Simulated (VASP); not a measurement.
# Core-hole spectrum of PbO2, part 2 of 3

Aim: an X-ray absorption edge of PbO2 by the supercell core-hole method. The cell has space group Fm-3m, a computed entry that need not be the common form of this compound. The start is a computed cell from the Materials Project.

VASP 6.6.1, plane waves and PAW; the level of theory is named at each step.

Still holding for the runs below: The k-mesh is coarse for a metal.

So far: Set-up; Supercell without a hole.

### Step 3. K edge, Wyckoff site O c, full hole, excited electron kept

This step: supercell core-hole method, LDA, full hole, excited electron kept; plane waves and PAW (O, Pb_d, O) (VASP 6.6.1).

One core electron of the first atom, a species of its own in POSCAR, is moved to the lowest empty state, so the cell stays neutral. NBANDS covers the range above the edge.

File INCAR:

```
SYSTEM = PbO2
PREC = Accurate
ENCUT = 400
EDIFF = 1E-06
NELM = 100
ISMEAR = 0
SIGMA = 0.05
LREAL = .FALSE.
ALGO = Normal
GGA = CA
NBANDS = 144
LWAVE = .FALSE.
LCHARG = .FALSE.
KPAR = 2
ICORELEVEL = 2
CLNT = 1
CLN = 1
CLL = 0
CLZ = 1
CH_LSPEC = .TRUE.
CH_NEDOS = 1500
CH_SIGMA = 0.5
```

File POSCAR:

```
PbO2
1.0
    0.0000000000      0.0000000000      5.4039840000
    5.4039840000      0.0000000000      0.0000000000
    0.0000000000      5.4039840000      0.0000000000
O Pb O
1 4 7
Direct
    0.7500000000      0.7500000000      0.7500000000
    0.0000000000      0.0000000000      0.0000000000
    0.0000000000      0.5000000000      0.5000000000
    0.5000000000      0.5000000000      0.0000000000
    0.5000000000      0.0000000000      0.5000000000
    0.7500000000      0.2500000000      0.2500000000
    0.2500000000      0.2500000000      0.7500000000
    0.2500000000      0.7500000000      0.2500000000
    0.2500000000      0.2500000000      0.2500000000
    0.2500000000      0.7500000000      0.7500000000
    0.7500000000      0.7500000000      0.2500000000
    0.7500000000      0.2500000000      0.7500000000
```

File KPOINTS:

```
Automatic mesh
0
Gamma
3 3 3
0 0 0
```

The projector-augmented-wave data sets are O, Pb_d and O (PBE family, release 64).

The run is started by

```bash
mpirun -np 8 vasp_std
```

What it wrote:

```text
[banner, memory and clock lines left out]
running    8 mpi-ranks, on    1 nodes
 distrk:  each k-point on    4 cores,    2 groups
 distr:  one band on    1 cores,    4 groups

 POSCAR found type information on POSCAR O PbO
 POSCAR found :  3 types and      12 ions
|                                                                             |
|           W    W    AA    RRRRR   N    N  II  N    N   GGGG   !!!           |
|           W    W   A  A   R    R  NN   N  II  NN   N  G    G  !!!           |
|           W    W  A    A  R    R  N N  N  II  N N  N  G       !!!           |
|           W WW W  AAAAAA  RRRRR   N  N N  II  N  N N  G  GGG   !            |
|           WW  WW  A    A  R   R   N   NN  II  N   NN  G    G                |
|           W    W  A    A  R    R  N    N  II  N    N   GGGG   !!!           |
|                                                                             |
|     For optimal performance we recommend to set                             |
|       NCORE = 2 up to number-of-cores-per-socket                            |
|     NCORE specifies how many cores store one orbital (NPAR=cpu/NCORE).      |
|     This setting can greatly improve the performance of VASP for DFT.       |
|     The default, NCORE=1 might be grossly inefficient on modern             |
|     multi-core architectures or massively parallel machines. Do your        |
|     Unfortunately you need to use the default for GW and RPA                |
|     calculations (for HF NCORE is supported but not extensively tested      |
|     yet).                                                                   |
|                                                                             |

 [... a notice as in an earlier step ...]

 LDA part: xc-table for (Slater(with rela. corr.)+CA(PZ))
 , standard interpolation
 POSCAR, INCAR and KPOINTS ok, starting setup
 FFT: planning ... GRIDC
 FFT: planning ... GRID_SOFT
 FFT: planning ... GRID
 WAVECAR not read
 entering main loop
       N       E                     dE             d eps       ncg     rms          rms(c)
DAV:   1     0.111085408770E+04    0.11109E+04   -0.30196E+04  1216   0.757E+02
DAV:   2    -0.237122785726E+02   -0.11346E+04   -0.98618E+03  1208   0.266E+02
DAV:   3    -0.227768088166E+03   -0.20406E+03   -0.19321E+03  1280   0.113E+02
DAV:   4    -0.237177423418E+03   -0.94093E+01   -0.93648E+01  1376   0.277E+01
DAV:   5    -0.237389610653E+03   -0.21219E+00   -0.21211E+00  1464   0.416E+00    0.288E+01
DAV:   6    -0.215156365361E+03    0.22233E+02   -0.13616E+01  1808   0.323E+01    0.663E+00
DAV:   7    -0.215317121292E+03   -0.16076E+00   -0.82444E+00  1320   0.787E+00    0.365E+00
DAV:   8    -0.215209103544E+03    0.10802E+00   -0.49991E-01  1400   0.219E+00    0.232E+00
DAV:   9    -0.215170846163E+03    0.38257E-01   -0.19327E-01  1320   0.125E+00    0.145E+00
DAV:  10    -0.215142008573E+03    0.28838E-01   -0.10665E-01  1320   0.828E-01    0.443E-01
DAV:  11    -0.215139726167E+03    0.22824E-02   -0.15738E-02  1448   0.361E-01    0.205E-01
DAV:  12    -0.215139446824E+03    0.27934E-03   -0.28160E-03  1352   0.145E-01    0.961E-02
DAV:  13    -0.215139595198E+03   -0.14837E-03   -0.53991E-04  1656   0.127E-01    0.768E-02
DAV:  14    -0.215139497688E+03    0.97510E-04   -0.14515E-04  1536   0.467E-02    0.137E-02
DAV:  15    -0.215139498327E+03   -0.63891E-06   -0.20054E-05  1512   0.163E-02    0.519E-03
DAV:  16    -0.215139498348E+03   -0.21324E-07   -0.15415E-06  1168   0.370E-03
   1 F= -.21513950E+03 E0= -.21513326E+03  d E =-.124701E-01
 Starting Core_Hole_Spec
 Ending Core_Hole_Spec
```

It took 7.4 s on 8 MPI ranks of AMD EPYC 9R45, shared host; peak memory 1 GiB.

From OUTCAR (step 3):

```text
 Found      4 irreducible k-points:

   k-points           NKPTS =      4   k-points in BZ     NKDIM =      4   number of bands    NBANDS=    144

   NELECT =     105.0000    total number of electrons

 the core state eigenenergies are
   1-  1s   -564.9000
   2-  1s -88081.0213  2s -15742.4381  2p -13497.2027  3s  -3770.6773  3p  -3127.2143
       3d  -2472.2638  4s   -845.1747  4p   -634.3776  4d   -390.7599  4f   -121.7884
       5s   -132.9057  5p    -74.5890
   3-  1s -88081.0213  2s -15742.4381  2p -13497.2027  3s  -3770.6773  3p  -3127.2143
       3d  -2472.2638  4s   -845.1747  4p   -634.3776  4d   -390.7599  4f   -121.7884
       5s   -132.9057  5p    -74.5890
   4-  1s -88081.0213  2s -15742.4381  2p -13497.2027  3s  -3770.6773  3p  -3127.2143
       3d  -2472.2638  4s   -845.1747  4p   -634.3776  4d   -390.7599  4f   -121.7884
       5s   -132.9057  5p    -74.5890
   5-  1s -88081.0213  2s -15742.4381  2p -13497.2027  3s  -3770.6773  3p  -3127.2143
       3d  -2472.2638  4s   -845.1747  4p   -634.3776  4d   -390.7599  4f   -121.7884
       5s   -132.9057  5p    -74.5890
   6-  1s   -499.5314
   7-  1s   -499.5314
   8-  1s   -499.5314
   9-  1s   -499.2166
  10-  1s   -499.9517
  11-  1s   -499.9517
  12-  1s   -499.9517

 E-fermi :   6.3807

 k-point     1 :       0.0000    0.0000    0.0000
  band No.  band energies     occupation
    ...
     49       5.1826      2.00000
     50       5.1826      2.00000
     51       5.3534      2.00000
     52       5.3534      2.00000
     53       5.3534      2.00000
     54       6.7533      0.00000
     55       6.7533      0.00000
     56       6.7533      0.00000
     57      10.8906      0.00000
     58      11.3516      0.00000
    ...

 k-point     2 :       0.3333    0.0000    0.0000
  band No.  band energies     occupation
    ...
     49       5.0481      2.00000
     50       5.0481      2.00000
     51       5.3718      2.00000
     52       5.3718      2.00000
     53       5.3890      2.00000
     54       6.5286      0.00003
     55       7.1617      0.00000
     56       7.1617      0.00000
     57      10.4719      0.00000
     58      10.9214      0.00000
    ...

  Total      -12.7616479    -12.7616479    -12.7616479     -0.0000000      0.0000000      0.0000000
  in kB     -129.5612642   -129.5612642   -129.5612642     -0.0000000      0.0000000      0.0000000
  external PRESSURE =    -129.5612642 kB  Pullay stress =       0.0000000 kB

 POSITION                                       TOTAL-FORCE (eV/Angst)
 -----------------------------------------------------------------------------------
      4.05299      4.05299      4.05299        -0.000000      0.000000      0.000000
      0.00000      0.00000      0.00000         1.246822      1.246822      1.246822
      2.70199      2.70199      0.00000        -1.246822     -1.246822      1.246822
      2.70199      0.00000      2.70199        -1.246822      1.246822     -1.246822
      0.00000      2.70199      2.70199         1.246822     -1.246822     -1.246822
      1.35100      1.35100      4.05299        -0.000000     -0.000000      0.000000
      1.35100      4.05299      1.35100        -0.000000     -0.000000      0.000000
      4.05299      1.35100      1.35100        -0.000000     -0.000000      0.000000
      1.35100      1.35100      1.35100        -0.000000     -0.000000      0.000000
      4.05299      4.05299      1.35100        -0.000000      0.000000      0.000000
      4.05299      1.35100      4.05299        -0.000000      0.000000      0.000000
      1.35100      4.05299      4.05299        -0.000000     -0.000000      0.000000
 -----------------------------------------------------------------------------------
    total drift:                                0.000000      0.000000      0.000000

  FREE ENERGIE OF THE ION-ELECTRON SYSTEM (eV)
  ---------------------------------------------------
  free  energy   TOTEN  =      -215.1394983479 eV

  energy  without entropy=     -215.1270282220  energy(sigma->0) =     -215.13326328

[... 8 parts as in an earlier step ...]

[... 2 further parts left out ...]
```

This run has no spin polarisation.

Numbers from this step:

```yaml
free_energy_toten: -215.1395 eV
energy_at_zero_smearing: -215.1333 eV
fermi_energy: 6.381 eV
pressure: -12.96 GPa
```

The imaginary dielectric function times 10^5, xx has structure finer than the step of the table below, so its rows give means over 2 eV, whole bins alone (the curve runs from 516 to 561 eV). Peaks (eV: height): 521.8: 26.6, 528.8: 34.9, 534.9: 13.9, 537.9: 21.7, 541.4: 17.8, 545.4: 9.13, 550.4: 17.4.

Smoothed further by a Gaussian, to a width of roughly 1 to 1.2 eV in all; heights scale with one over the cell volume; the energy axis is the program's own, and the fall at its high end is where NBANDS ends. Imaginary dielectric function times 10^5, xx against photon energy; means over each step:

```
photon energy (eV)  imaginary dielectric function times 10^5, xx
               518                                       0.00676
               520                                          2.68
               522                                          17.4
               524                                         0.351
               526                                          10.6
               528                                          25.3
               530                                          16.0
               532                                          2.50
               534                                          7.06
               536                                          11.2
               538                                          18.5
               540                                          13.7
               542                                          11.8
               544                                          4.59
               546                                          7.26
               548                                          6.71
               550                                          14.8
               552                                          8.34
               554                                          6.10
               556                                          3.56
               558                                        0.0126
               560                                             0
```

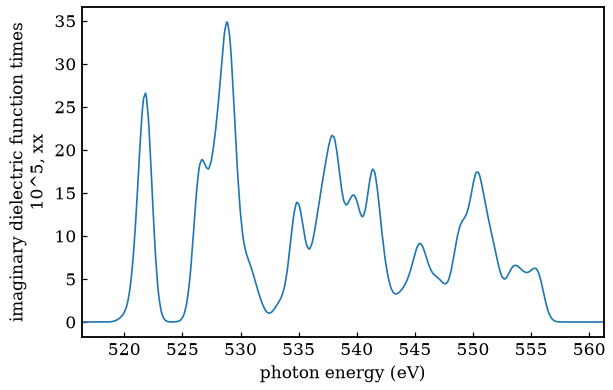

Imaginary dielectric function times 10^5, xx against photon energy.

The smoothed xx curve reaches a tenth of its top at about 520 eV.

### Step 4. K edge, Wyckoff site O c, no hole

This step: supercell core-hole method, LDA, no hole; plane waves and PAW (O, Pb_d, O) (VASP 6.6.1).

With CLZ = 0 the final states feel no hole, which shows what the hole does. NBANDS covers the range above the edge.

INCAR: that of step 3 with these lines changed.

```diff
@@ -18,3 +18,3 @@
 CLL = 0
-CLZ = 1
+CLZ = 0
 CH_LSPEC = .TRUE.
```

POSCAR is that of step 3.

KPOINTS is that of step 3.

The run is started by

```bash
mpirun -np 8 vasp_std
```

What it wrote:

```text
[banner, memory and clock lines left out]
running    8 mpi-ranks, on    1 nodes
 distrk:  each k-point on    4 cores,    2 groups
 distr:  one band on    1 cores,    4 groups

 POSCAR found type information on POSCAR O PbO
 POSCAR found :  3 types and      12 ions
 [... a notice as in an earlier step ...]

 [... a notice as in an earlier step ...]

 LDA part: xc-table for (Slater(with rela. corr.)+CA(PZ))
 , standard interpolation
 POSCAR, INCAR and KPOINTS ok, starting setup
 FFT: planning ... GRIDC
 FFT: planning ... GRID_SOFT
 FFT: planning ... GRID
 WAVECAR not read
 entering main loop
       N       E                     dE             d eps       ncg     rms          rms(c)
DAV:   1     0.121235126500E+04    0.12124E+04   -0.29884E+04  1176   0.753E+02
DAV:   2     0.115704055484E+03   -0.10966E+04   -0.95743E+03  1200   0.255E+02
DAV:   3    -0.736138653558E+02   -0.18932E+03   -0.17871E+03  1264   0.109E+02
DAV:   4    -0.820026029583E+02   -0.83887E+01   -0.83427E+01  1392   0.257E+01
DAV:   5    -0.821852180053E+02   -0.18262E+00   -0.18254E+00  1456   0.381E+00    0.168E+01
DAV:   6    -0.727190938310E+02    0.94661E+01   -0.48948E+00  1744   0.223E+01    0.538E+00
DAV:   7    -0.726348765497E+02    0.84217E-01   -0.20248E+00  1368   0.405E+00    0.350E+00
DAV:   8    -0.725368952126E+02    0.97981E-01   -0.63894E-01  1336   0.209E+00    0.210E+00
DAV:   9    -0.724735703195E+02    0.63325E-01   -0.77480E-02  1568   0.984E-01    0.289E-01
DAV:  10    -0.724740933622E+02   -0.52304E-03   -0.14423E-02  1552   0.378E-01    0.707E-02
DAV:  11    -0.724741797466E+02   -0.86384E-04   -0.51223E-04  1496   0.699E-02    0.696E-02
DAV:  12    -0.724741929607E+02   -0.13214E-04   -0.14531E-04  1320   0.336E-02    0.569E-02
DAV:  13    -0.724741571920E+02    0.35769E-04   -0.35885E-05  1456   0.206E-02    0.160E-02
DAV:  14    -0.724741558685E+02    0.13236E-05   -0.11977E-05  1328   0.931E-03    0.365E-03
DAV:  15    -0.724741561226E+02   -0.25408E-06   -0.89794E-07   888   0.278E-03
   1 F= -.72474156E+02 E0= -.72471747E+02  d E =-.481817E-02
 Starting Core_Hole_Spec
 Ending Core_Hole_Spec
```

It took 7.4 s on 8 MPI ranks; peak memory 1 GiB; 55 s of CPU time.

(Continued in part 3 of 3.)

[Lines on the potential files, build, host, timing and source positions are cut from VASP's logs without a mark.]

[Logs are printed without paths, hosts, clocks, repeated set-up lines and the standing remarks that a program may print on its own settings, such as how far it seeks lower states.]

[Hosts, paths, dates, database ids (printed as entryN), source tags and the programs' standing remarks are cut or masked in the printed files.]
